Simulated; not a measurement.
# Relaxation around a Na interstitial in CdS

A Na interstitial in CdS, a crystal with space group F4̄3m: neutral, in a supercell of 55 atoms whose total spin moment was set to 1 μB. The atoms were relaxed with r²SCAN.

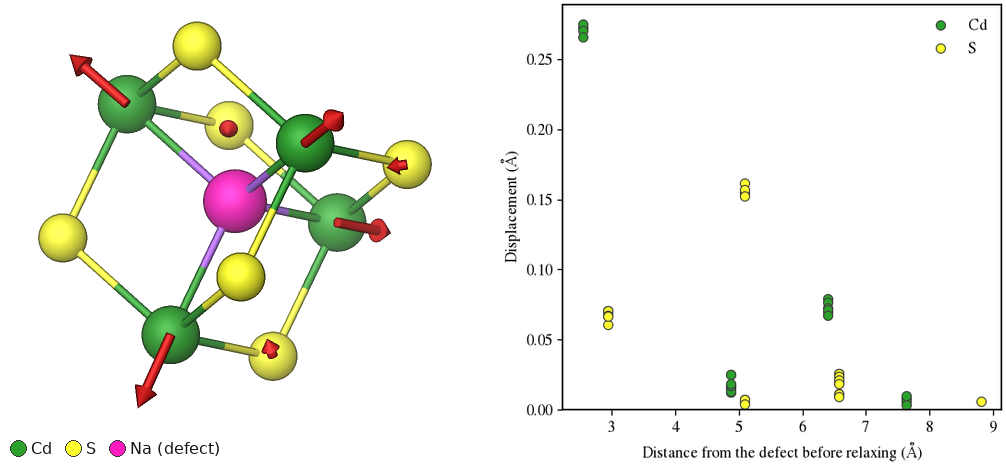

Left: the surroundings of the defect before relaxing, with arrows 5 times as long as the displacements. Right: how far each other atom moves.

The nearest neighbours of the Na atom are four Cd. Their distance from it grows from 2.55 to 2.82 Å on average. Six S from farther out come as near as that, 2.87–2.88 Å away. The largest displacement of another atom is 0.28 Å; beyond 6.2 Å, half the shortest distance between a defect and its periodic image, no atom moves by more than 0.08 Å.

Measured cost: 11 min on 4 threads of Arm Neoverse V1, shared host (relaxation of atoms, r2SCAN, spin-polarised, NaCd27S27, 55 atoms, k-mesh 1×1×1, cutoff 500 eV).
